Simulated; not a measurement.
# BaF₂: density of states around the gap, and what it means for S

Frankdicksonite (BaF₂), cubic, space group Fm3̄m (No. 225), a = 6.200 Å. The bands were computed in Quantum ESPRESSO with PBE on 14 × 14 × 14 k-points. Transport follows from them with one relaxation time τ for all states and with bands that stay as they are when carriers are added.

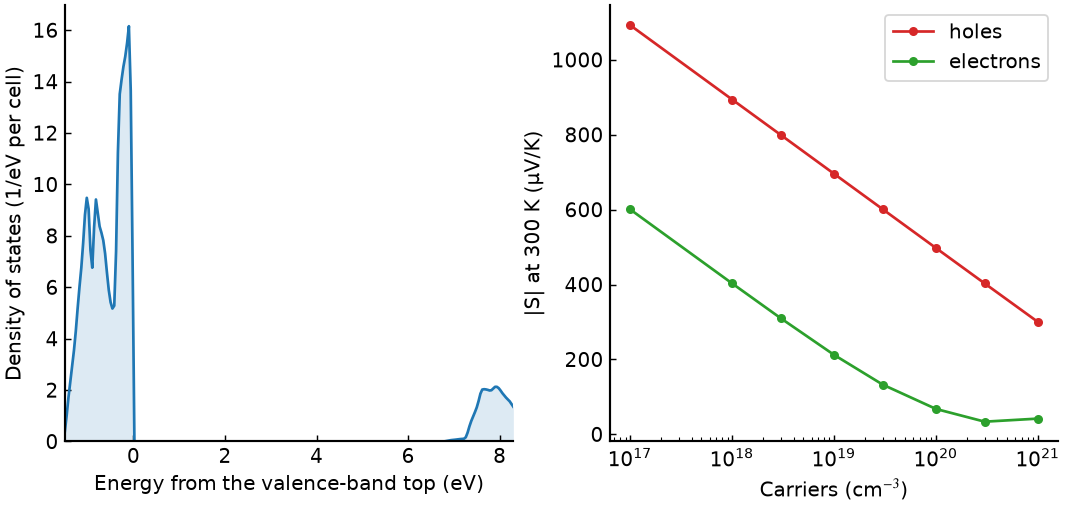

The computed gap is 6.81 eV; gaps from PBE are as a rule too small. Within 0.3 eV of the edges of the gap the cell has 4.2 states below and 0.017 above, both spins counted. Where an edge holds more states, the same number of carriers leaves the Fermi level further out of the band, so |S| is larger for holes: 497 against 68 µV/K for electrons at 10²⁰ cm⁻³. A crystal with so wide a gap can hardly be doped like this; the curves show what its bands alone would give.

Measured cost of this study's runs, whether or not they are used above (Quantum ESPRESSO's pw.x, PBE, BaF2, 3 atoms, cutoff 84 Ry), all on 4 MPI ranks of Intel Xeon Platinum 8259CL at 2.50GHz (Skylake/Cascade Lake), shared host:

| run | k-mesh | dense mesh | runs | wall time |
| --- | --- | --- | --- | --- |
| SCF | 6×6×6 | – | 1 | 17 s |
| states at fixed density | 14×14×14 | 14×14×14 | 1 | 46 s |
| bands at fixed density | – | – | 3 | 7.5 to 76 s each |

Each time is that of one step. Some steps read the files of earlier runs, which need not all be listed here.

[This study's Quantum ESPRESSO runs used version 7.5.]
